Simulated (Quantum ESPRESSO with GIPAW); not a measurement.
# ¹⁵N NMR spectrum of Be₃N₂, calculated

Be₃N₂ (space group R3m, No. 160). The magnetic shielding tensors come from a GIPAW calculation (PBEsol, Quantum ESPRESSO), after the atoms had been relaxed in the given cell. No reference is used here: the axis counts from the most shielded site, N(1). The spectrum is drawn from the tensors for spinning at 5 kHz in 11.7 T, with lines 1.0 ppm wide; couplings between nuclei are left out.

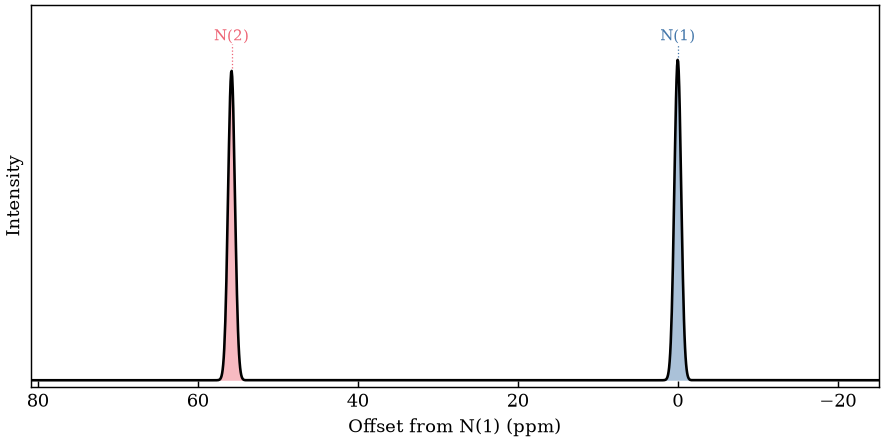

```
site                 neighbours  atoms in the computed cell  offset (ppm)
N(2)  five Be at 1.65 to 1.68 Å                           1          55.8
N(1)   six Be at 1.78 to 1.84 Å                           1           0.0
```

Each line's area counts the atoms of its site, here 1 : 1 from left to right. N(1) is the most shielded site and therefore stands farthest to the right. Spinning sidebands, none over 2 % of the strongest line, lie outside the window. Whether Be₃N₂ takes this structure at room conditions isn't tested here.

Wall times in the study that this comes from, which may hold more runs than are used here (PBEsol, Be3N2, 5 atoms, k-mesh 9×9×9, cutoff 55 Ry), all on 4 MPI ranks of Arm Neoverse V1, shared host:

| program | run | wall time |
| --- | --- | --- |
| Quantum ESPRESSO's pw.x | SCF | 70 s |
| Quantum ESPRESSO's gipaw.x | NMR shieldings | 6.8 min |

Each time is that of one step. Some steps read the files of earlier runs, which need not all be listed here.

[This study's Quantum ESPRESSO runs used a patched development version (8.0dev).]
